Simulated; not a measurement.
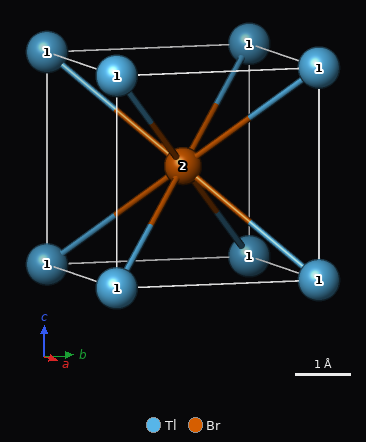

The structure (ball-and-stick view of the cell of the calculation, seen slightly off an axis; atoms are numbered from 1 in the order of the input).

Elastic-constant calculation, with input and output: TlBr

System: TlBr (Pm-3m, 2 atoms in the cell).
Method: DFT, PBEsol, PAW with the program's default frozen-core files, scalar-relativistic; elastic constants from stresses of strained cells, no spin polarisation.

The structure derives from an entry of the Crystallography Open Database. It belongs to a series of runs on one base structure; here: ions clamped, PAW files. Figures and captions count atoms from 1; the log counts them from 0 in places.

The input
```yaml
crystal:
  lattice:
    - [3.91451596716, 0.0, 0.0]
    - [0.0, 3.91451596716, 0.0]
    - [0.0, 0.0, 3.91451596716]
  atoms:
    - { symbol: Tl, position: [0.0, 0.0, 0.0] }
    - { symbol: Br, position: [0.5, 0.5, 0.5] }
kpoints:
  mp_grid: { grid: [6, 6, 6] }
scf:
  occupations: { method: fixed }
hamiltonian:
  xc: pbesol
  pseudopotentials: { kind: paw }
elastic:
  mode: clamped_ion
  stencil: two_point
  amplitude: 0.008
```

Hardware: 1 thread of Intel Xeon (Sapphire Rapids), 64 GiB of memory available, shared host.

Run as:
```bash
dft run input.yaml --threads 1 --pin off --max-ram 2048MiB --backend cpu --events-out ev --progress --plain --runs-dir out
```

The program's output
```
Engine: dft, x86_64-unknown-linux-gnu
Pseudopotentials: kind: paw
Pseudopotential: Tl, paw, valence charge 13, recommended cutoff 420 eV (normal), Tl.paw
Pseudopotential: Br, paw, valence charge 7, recommended cutoff 420 eV (normal), Br.paw
Functional definition: PBEsol
  exchange = pbesol_x
  correlation = pbesol_c
Crystal: 2 atoms, lattice volume = 59.984 Å³
Basis set: ecut = 420 eV, 1189 PW (Γ)
Bands: 14, of which v1, the nominal top of the filled ones, is band 10 counted from 1 (9 counted from 0)
Symmetry: 48 space group operations
Space group: Pm-3m (ITA 221), of the structure as read, at distance tolerance 3.9e-5 Å
k-points: 20 of 216
Non-local potential: Tl, projectors of the file, l = 0: 2, l = 1: 2, l = 2: 2, l = 3: 1
Non-local potential: Br, projectors of the file, l = 0: 2, l = 1: 2, l = 2: 2
PAW form: soft (Blöchl's): semilocal exchange-correlation on the pseudo side does not see the compensation charge
PAW frozen core: Tl, regenerated for the run's functional, and the local potential with it (the file was generated under x = pbe(κ = 0.804, μ = 0.2195149727645171), c = pbe(β = 0.06672455060314922))
PAW frozen core: Br, regenerated for the run's functional, and the local potential with it (the file was generated under x = pbe(κ = 0.804, μ = 0.2195149727645171), c = pbe(β = 0.06672455060314922))
PAW one-centre angular grid: Tl, 590 points (default); XC on 64 Gauss nodes
PAW one-centre angular grid: Br, 110 points (default); XC on 64 Gauss nodes
Initial density: superposition of atomic densities (neutral atoms: chi_scale 0, normalization atom), corrected by the library's trained network
Initial wavefunctions: pseudopotential atomic-orbital guess
Functional: x = pbesol(κ = 0.804, μ = 0.12345679012345678), c = pbesol(β = 0.046)
SCF iter   1: F=—  HF=-14033.700965 eV  |F-HF|=—  |Δ(HF+E_count)|=         —  Δρ=2.76e-3  dr2=8.07e-3  ethr=1.77e-3  ⟨swp⟩=5.0  Hψ=1306  notcnv=0  defer=35
preconditioner: auto → Resta (q_TF=auto, 2.272 Å⁻¹)  ε∞=3.7  [insulator: Δε(μ)=1.540 eV  Ē_g=13.036 eV  n_scr=18 (ndim 8)  ℏωp=21.4 eV  f_vac=0.000  ε∞_Penn≈3.7]
SCF iter   2: F=—  HF=-14033.697227 eV  |F-HF|=—  |Δ(HF+E_count)|=   3.74e-3  Δρ=1.35e-3  dr2=1.88e-3  ethr=4.04e-5  ⟨swp⟩=2.3  Hψ=658  notcnv=0  defer=36
SCF iter   3: F=—  HF=-14033.696888 eV  |F-HF|=—  |Δ(HF+E_count)|=   3.39e-4  Δρ=3.27e-4  dr2=4.18e-5  ethr=9.40e-6  ⟨swp⟩=2.7  Hψ=521  notcnv=0  defer=36
SCF iter   4: F=—  HF=-14033.696901 eV  |F-HF|=—  |Δ(HF+E_count)|=   1.26e-5  Δρ=1.11e-4  dr2=1.38e-5  ethr=2.09e-7  ⟨swp⟩=2.0  Hψ=480  notcnv=0  defer=19
SCF iter   5: F=—  HF=-14033.696907 eV  |F-HF|=—  |Δ(HF+E_count)|=   5.66e-6  Δρ=2.59e-5  dr2=6.73e-7  ethr=6.92e-8  ⟨swp⟩=2.0  Hψ=340  notcnv=0  defer=5
SCF iter   6: F=—  HF=-14033.696904 eV  |F-HF|=—  |Δ(HF+E_count)|=   3.06e-6  Δρ=5.46e-6  dr2=1.70e-8  ethr=3.37e-9  ⟨swp⟩=2.0  Hψ=480  notcnv=0  defer=3
SCF iter   7: F=—  HF=-14033.696904 eV  |F-HF|=—  |Δ(HF+E_count)|=  8.48e-10  Δρ=8.47e-7  dr2=4.20e-10  ethr=8.52e-11  ⟨swp⟩=2.0  Hψ=449  notcnv=0  defer=3
SCF iter   8: F=—  HF=-14033.696904 eV  |F-HF|=—  |Δ(HF+E_count)|=  2.38e-10  Δρ=1.45e-7  dr2=1.54e-11  ethr=2.10e-12  ⟨swp⟩=2.0  Hψ=478  notcnv=0  defer=3
SCF iter   9: F=—  HF=-14033.696904 eV  |F-HF|=—  |Δ(HF+E_count)|=  9.09e-12  Δρ=1.56e-8  dr2=1.34e-13  ethr=7.69e-14 (applied; sched 1.00e-12)  ⟨swp⟩=2.2  Hψ=457  notcnv=0  defer=3
SCF iter  10: F=-14033.696904 eV  HF=-14033.696904 eV  |F-HF|=1.82e-12  |Δ(HF+E_count)|=  1.82e-12  Δρ=1.79e-9  dr2=2.53e-15  ethr=1.00e-12  ⟨swp⟩=6.1  Hψ=1408  notcnv=0
SCF 1 converged in 10 iterations: F = -14033.696904 eV  dr2 = 2.53e-15
  greatest PAW one-centre occupation: 0.966 electrons in one spin orbital (limit 2), on the Tl atom at site 0 (counted from 0), in its partial waves of l = 2
Crystal: 2 atoms, lattice volume = 59.504 Å³
Symmetry: 16 space group operations
k-points: 40 of 216
Initial density: handed on by an earlier stage of this run
Initial wavefunctions: those handed on with the density
iter 1 solved again at ethr=5.46e-7 eV; its pass at ethr=3.10e-3 eV (dr2=1.09e-4 eV) is discarded
SCF iter   1: F=—  HF=-14033.696380 eV  |F-HF|=—  |Δ(HF+E_count)|=         —  Δρ=2.71e-4  dr2=1.06e-4  ethr=5.46e-7  ⟨swp⟩=2.7  Hψ=3536  notcnv=0  defer=76
preconditioner: auto → none  [insulator: Δε(μ)=1.515 eV  Ē_g=13.089 eV  n_scr=10 (ndim 8)  ℏωp=21.5 eV  f_vac=0.000  ε∞_Penn≈3.7]
SCF iter   2: F=—  HF=-14033.696344 eV  |F-HF|=—  |Δ(HF+E_count)|=   3.57e-5  Δρ=1.45e-4  dr2=1.12e-5  ethr=5.29e-7  ⟨swp⟩=2.4  Hψ=827  notcnv=0  defer=58
SCF iter   3: F=—  HF=-14033.696341 eV  |F-HF|=—  |Δ(HF+E_count)|=   3.08e-6  Δρ=5.57e-5  dr2=1.48e-6  ethr=5.60e-8  ⟨swp⟩=2.2  Hψ=823  notcnv=0  defer=7
SCF iter   4: F=—  HF=-14033.696340 eV  |F-HF|=—  |Δ(HF+E_count)|=   1.30e-6  Δρ=9.15e-6  dr2=4.04e-8  ethr=7.39e-9  ⟨swp⟩=2.2  Hψ=962  notcnv=0  defer=1
SCF iter   5: F=—  HF=-14033.696340 eV  |F-HF|=—  |Δ(HF+E_count)|=   1.01e-8  Δρ=2.23e-6  dr2=1.91e-9  ethr=2.02e-10  ⟨swp⟩=2.5  Hψ=950  notcnv=0  defer=1
SCF iter   6: F=—  HF=-14033.696340 eV  |F-HF|=—  |Δ(HF+E_count)|=  5.44e-10  Δρ=2.67e-7  dr2=3.82e-11  ethr=9.54e-12  ⟨swp⟩=2.0  Hψ=872  notcnv=0  defer=1
SCF iter   7: F=—  HF=-14033.696340 eV  |F-HF|=—  |Δ(HF+E_count)|=  3.64e-12  Δρ=3.51e-8  dr2=3.99e-13  ethr=1.91e-13 (applied; sched 1.00e-12)  ⟨swp⟩=2.0  Hψ=909  notcnv=0  defer=1
SCF iter   8: F=-14033.696340 eV  HF=-14033.696340 eV  |F-HF|=0.00e0  |Δ(HF+E_count)|=    0.00e0  Δρ=4.21e-9  dr2=9.66e-15  ethr=1.00e-12  ⟨swp⟩=5.0  Hψ=2230  notcnv=0
SCF 2 converged in 8 iterations: F = -14033.696340 eV  dr2 = 9.66e-15
Crystal: 2 atoms, lattice volume = 60.464 Å³
Basis set: ecut = 420 eV, 1197 PW (Γ)
iter 1 solved again at ethr=2.94e-10 eV; its pass at ethr=3.10e-3 eV (dr2=5.87e-8 eV) is discarded
SCF iter   1: F=—  HF=-14033.696426 eV  |F-HF|=—  |Δ(HF+E_count)|=         —  Δρ=1.05e-5  dr2=6.51e-8  ethr=2.94e-10  ⟨swp⟩=3.2  Hψ=3454  notcnv=0  defer=40
preconditioner: auto → none  [insulator: Δε(μ)=1.578 eV  Ē_g=13.041 eV  n_scr=14 (ndim 8)  ℏωp=21.4 eV  f_vac=0.000  ε∞_Penn≈3.7]
SCF iter   2: F=—  HF=-14033.696426 eV  |F-HF|=—  |Δ(HF+E_count)|=   9.60e-8  Δρ=5.06e-6  dr2=1.13e-8  ethr=2.94e-10  ⟨swp⟩=2.1  Hψ=895  notcnv=0  defer=40
SCF iter   3: F=—  HF=-14033.696426 eV  |F-HF|=—  |Δ(HF+E_count)|=   3.46e-8  Δρ=1.44e-6  dr2=1.69e-9  ethr=5.67e-11  ⟨swp⟩=2.2  Hψ=773  notcnv=0  defer=40
SCF iter   4: F=—  HF=-14033.696426 eV  |F-HF|=—  |Δ(HF+E_count)|=  5.07e-10  Δρ=3.23e-7  dr2=3.82e-11  ethr=8.45e-12  ⟨swp⟩=2.3  Hψ=912  notcnv=0  defer=40
SCF iter   5: F=—  HF=-14033.696426 eV  |F-HF|=—  |Δ(HF+E_count)|=  1.20e-10  Δρ=7.69e-8  dr2=2.10e-12  ethr=1.91e-13 (applied; sched 1.00e-12)  ⟨swp⟩=2.2  Hψ=906  notcnv=0  defer=40
SCF iter   6: F=-14033.696426 eV  HF=-14033.696426 eV  |F-HF|=3.64e-12  |Δ(HF+E_count)|=    0.00e0  Δρ=1.26e-8  dr2=4.53e-14  ethr=1.00e-12  ⟨swp⟩=3.6  Hψ=2551  notcnv=0
SCF 3 converged in 6 iterations: F = -14033.696426 eV  dr2 = 4.53e-14
Crystal: 2 atoms, lattice volume = 59.983 Å³
Symmetry: 8 space group operations
k-points: 52 of 216
iter 1 solved again at ethr=4.42e-7 eV; its pass at ethr=3.10e-3 eV (dr2=8.83e-5 eV) is discarded
SCF iter   1: F=—  HF=-14033.696792 eV  |F-HF|=—  |Δ(HF+E_count)|=         —  Δρ=1.42e-4  dr2=1.21e-5  ethr=4.42e-7  ⟨swp⟩=3.2  Hψ=4531  notcnv=0  defer=100
preconditioner: auto → none  [insulator: Δε(μ)=1.586 eV  Ē_g=13.064 eV  n_scr=16 (ndim 8)  ℏωp=21.4 eV  f_vac=0.000  ε∞_Penn≈3.7]
SCF iter   2: F=—  HF=-14033.696789 eV  |F-HF|=—  |Δ(HF+E_count)|=   2.89e-6  Δρ=6.36e-5  dr2=2.41e-6  ethr=6.07e-8  ⟨swp⟩=1.3  Hψ=756  notcnv=0  defer=64
SCF iter   3: F=—  HF=-14033.696785 eV  |F-HF|=—  |Δ(HF+E_count)|=   3.51e-6  Δρ=4.22e-6  dr2=7.47e-9  ethr=1.21e-8  ⟨swp⟩=2.8  Hψ=1216  notcnv=0  defer=8
SCF iter   4: F=—  HF=-14033.696785 eV  |F-HF|=—  |Δ(HF+E_count)|=   2.08e-9  Δρ=2.22e-6  dr2=5.91e-9  ethr=3.73e-11  ⟨swp⟩=2.2  Hψ=1286  notcnv=0  defer=8
SCF iter   5: F=—  HF=-14033.696785 eV  |F-HF|=—  |Δ(HF+E_count)|=   1.91e-9  Δρ=3.76e-7  dr2=7.49e-11  ethr=2.95e-11  ⟨swp⟩=2.0  Hψ=971  notcnv=0  defer=8
SCF iter   6: F=—  HF=-14033.696785 eV  |F-HF|=—  |Δ(HF+E_count)|=  2.73e-11  Δρ=5.64e-8  dr2=8.60e-13  ethr=3.74e-13 (applied; sched 1.00e-12)  ⟨swp⟩=2.1  Hψ=1125  notcnv=0  defer=8
SCF iter   7: F=-14033.696785 eV  HF=-14033.696785 eV  |F-HF|=0.00e0  |Δ(HF+E_count)|=    0.00e0  Δρ=1.69e-8  dr2=7.66e-14  ethr=1.00e-12  ⟨swp⟩=5.0  Hψ=2914  notcnv=0
SCF 4 converged in 7 iterations: F = -14033.696785 eV  dr2 = 7.66e-14
iter 1 solved again at ethr=2.93e-11 eV; its pass at ethr=3.10e-3 eV (dr2=5.86e-9 eV) is discarded
SCF iter   1: F=—  HF=-14033.696785 eV  |F-HF|=—  |Δ(HF+E_count)|=         —  Δρ=4.93e-6  dr2=5.24e-9  ethr=2.93e-11  ⟨swp⟩=3.5  Hψ=4567  notcnv=0  defer=55
SCF iter   2: F=—  HF=-14033.696785 eV  |F-HF|=—  |Δ(HF+E_count)|=   3.66e-8  Δρ=2.49e-6  dr2=1.08e-9  ethr=2.62e-11  ⟨swp⟩=1.6  Hψ=813  notcnv=0  defer=55
SCF iter   3: F=—  HF=-14033.696785 eV  |F-HF|=—  |Δ(HF+E_count)|=   1.24e-8  Δρ=4.80e-7  dr2=2.01e-10  ethr=5.42e-12  ⟨swp⟩=2.0  Hψ=1248  notcnv=0  defer=55
SCF iter   4: F=—  HF=-14033.696785 eV  |F-HF|=—  |Δ(HF+E_count)|=  1.18e-10  Δρ=1.26e-7  dr2=2.50e-12  ethr=1.01e-12  ⟨swp⟩=2.3  Hψ=1035  notcnv=0  defer=55
SCF iter   5: F=—  HF=-14033.696785 eV  |F-HF|=—  |Δ(HF+E_count)|=  2.55e-11  Δρ=1.75e-8  dr2=1.06e-13  ethr=1.25e-14 (applied; sched 1.00e-12)  ⟨swp⟩=2.2  Hψ=1208  notcnv=0  defer=55
SCF iter   6: F=-14033.696785 eV  HF=-14033.696785 eV  |F-HF|=3.64e-12  |Δ(HF+E_count)|=    0.00e0  Δρ=3.66e-9  dr2=1.41e-15  ethr=1.00e-12  ⟨swp⟩=4.0  Hψ=2445  notcnv=0
SCF 5 converged in 6 iterations: F = -14033.696785 eV  dr2 = 1.41e-15
SCF converged after 10 iterations
Free energy (F): -14033.696904 eV
Harris-Foulkes:  -14033.696904 eV  (|F-HF|=1.82e-12)
Internal energy: -14033.696904 eV  (E = F + TS)
E sigma→0 (E₀):  -14033.696904 eV
Fermi energy:    5.717127 eV
--- Per-component energies (eV) ---
  E_band       = -33.398241
  E_kinetic    = 464.797641
  E_local      = -1187.608197  (includes V_loc(G=0)·N_el)
  E_nonlocal   = 390.420313
  E_hartree    = 413.490993
  E_xc         = -490.674530
  E_vxc        = -246.198345  (∫ρ·V_xc dr)
  E_paw        = -12218.168355  (= ΣΔE_a)
  E_vpaw       = -281.791673  (= ΣTr[D̂ρ^β])
  E_aug_tail   = 0.000033  (compensation charges beyond the density's cutoff)
  E_ewald      = -1406.085338
  E_core_change = 0.130535  (= ΣΔE_core)
  E_smearing   = -0.000000  (= −TS)
  E_closure    = 0.000000  (closes the sum)
  Σ components = -14033.696904   (vs F -14033.696904, Δ=0.00e0)
--- Forces (eV/Å), atoms counted from 1 ---
  atom   1  Tl     0.00000000     0.00000000     0.00000000
  atom   2  Br     0.00000000    -0.00000000     0.00000000
  max |Σ_I F_I| component: 6.05e-30 eV/Å
--- Stress (GPa, compression-positive) ---
        0.011686       0.000000       0.000000
        0.000000       0.011686       0.000000
        0.000000       0.000000       0.011686
  P = ⅓ Tr σ = 0.0117 GPa (0.117 kbar)
--- Band table (eV; the first three rows and the last of 20) ---
  k-point 0: bands = ["-8.3606", "-4.4727", "-4.4727", "-4.2658", "-4.2658", "-4.2658", "0.8758", "4.1656", "4.1656", "4.1656", "12.4297", "12.4297", "13.0483", "13.0483"]
  k-point 1: bands = ["-8.2938", "-4.4694", "-4.4342", "-4.2848", "-4.2848", "-4.2641", "0.5882", "4.2956", "4.2956", "4.3613", "10.8716", "12.5975", "12.6165", "12.6165"]
  k-point 2: bands = ["-8.1524", "-4.4627", "-4.3610", "-4.3222", "-4.3222", "-4.2608", "0.0505", "4.5792", "4.5792", "5.0010", "8.6251", "11.7812", "11.7812", "13.0446"]
  k-point 19: bands = ["-7.7229", "-4.4355", "-4.4355", "-4.4355", "-4.1958", "-4.1958", "2.9466", "3.5132", "3.5132", "3.5132", "7.5237", "7.5237", "7.5237", "18.6488"]
--- Elastic constants: 2 strain directions × 2 members + reference (group order 48) ---
  dense FFT box of the reference and of every strained cell: 27×27×27
  strains applied: 11, 23; error gains: componentwise 1.00 (the most a stress slope's error grows in a printed constant), spectral 1.73 (1 for all six strains in a standard setting)
  C = ∂σ_k/∂η_j (tension-positive GPa; Voigt order 11 22 33 23 13 12):
        43.647     18.811     18.811     -0.000     -0.000     -0.000
        18.811     43.647     18.811     -0.000     -0.000     -0.000
        18.811     18.811     43.647     -0.000     -0.000     -0.000
        -0.000     -0.000     -0.000     10.260      0.000      0.000
         0.000      0.000     -0.000      0.000     10.260      0.000
        -0.000     -0.000      0.000      0.000      0.000     10.260
  reference stress σ⁰ (GPa):     -0.012     -0.012     -0.012     -0.000     -0.000     -0.000
  C* (energy form; C + prestress term) asymmetry max|C*_kj − C*_jk| = 7.105e-15 GPa — a small one proves nothing (zero by symmetry where the batch's group is 432, −43m or m−3m); a large one is finite-difference/SCF noise where every solve meets its electron count
  moduli (Voigt/Reuss/Hill, GPa): K = 27.09/27.09/27.09   G = 11.12/11.03/11.08   E = 29.24   ν = 0.320
  mechanically stable: yes (min eigenvalue of sym C = 10.26 GPa)
  strain η (Voigt 11):  stress-route row diagonal C_11 = 43.65 GPa, energy-path curvature d²(F+E_count+ΔE)/dδ²/Ω₀ = 43.64 GPa
         δ    σ_11 (GPa)             F (eV)   n_scf  n_hpsi   n_pw
    -8.000e-3      -0.3678      -14033.6963398       8   11751   1189
     8.000e-3       0.3306      -14033.6964261       6   10137   1208
  strain η (Voigt 23):  stress-route row diagonal C_44 = 10.26 GPa, energy-path curvature d²(F+E_count+ΔE)/dδ²/Ω₀ = 10.27 GPa
         δ    σ_23 (GPa)             F (eV)   n_scf  n_hpsi   n_pw
    -8.000e-3      -0.0821      -14033.6967851       7   13637   1197
     8.000e-3       0.0821      -14033.6967851       6   12150   1197
```

File elastic.tsv
```
# convention: tension-positive GPa; Voigt order 11 22 33 23 13 12; engineering shear strains; stresses and constants hold the Pulay correction, whose part of sigma0, of c and of each member's stress the lines and columns named pulay_correction_..._gpa give (of
# sigma0_gpa = -1.1686288504e-2 -1.1686288504e-2 -1.1686288504e-2 -4.6322223661e-17 -0.0000000000e0 -1.3896667098e-16
# pulay_correction_sigma0_gpa = -2.5956415037e-2 -2.5956415037e-2 -2.5956415037e-2 -0.0000000000e0 -0.0000000000e0 -7.0682103975e-22
# c_energy_asymmetry_gpa = 7.1054273576e-15
# group_order = 48
# error_gain_componentwise = 1.0000000000e0	error_gain_spectral = 1.7320508076e0
# k_voigt_gpa = 2.7089732597e1	k_reuss_gpa = 2.7089732597e1	k_hill_gpa = 2.7089732597e1
# g_voigt_gpa = 1.1123355995e1	g_reuss_gpa = 1.1026678203e1	g_hill_gpa = 1.1075017099e1
# youngs_gpa = 2.9240307784e1	poisson = 3.2010215076e-1
# min_eigenvalue_gpa = 1.0260377853e1	stable = true
# k	c_k1_gpa	c_k2_gpa	c_k3_gpa	c_k4_gpa	c_k5_gpa	c_k6_gpa	c_energy_k1_gpa	c_energy_k2_gpa	c_energy_k3_gpa	c_energy_k4_gpa	c_energy_k5_gpa	c_energy_k6_gpa	pulay_correction_c_k1_gpa	pulay_correction_c_k2_gpa	pulay_correction_c_k3_gpa	pulay_correction_c_k4_gpa	pu
```

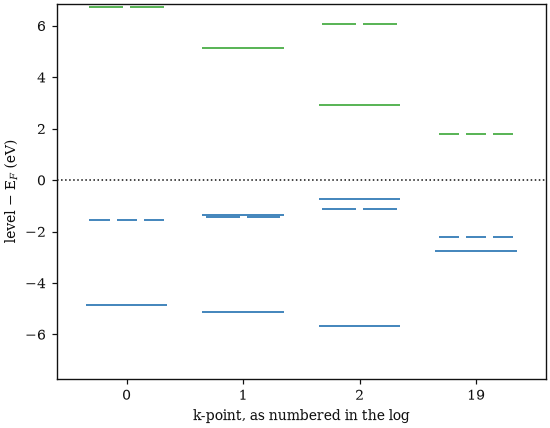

Kohn–Sham levels near the Fermi level (dotted) at the few k-points that the log prints; levels within 0.02 eV of each other stand side by side. Among these points the highest filled and lowest empty levels are 2.52 eV apart; the gap on the full mesh, 1.59 eV, has an edge at a point that isn't printed.

Summary

```json
{"quantity": "outcome", "value": "converged"}
{"quantity": "space group (tolerance 0.01 Å)", "value": "Pm-3m (221)"}
{"quantity": "electrons treated", "value": "20"}
{"quantity": "free energy", "value": "−14033.6969 eV"}
{"quantity": "Fermi energy", "value": "5.717 eV"}
{"quantity": "gap on the k-point mesh", "value": "1.59 eV"}
{"quantity": "pressure", "value": "0.01 GPa"}
{"quantity": "largest force (length of the vector)", "value": "under 0.001 eV/Å"}
{"quantity": "wall time", "value": "6.9 s"}
{"quantity": "peak memory", "value": "0.38 GiB"}
```

Notes

Spin–orbit coupling is left out, which matters for Tl.
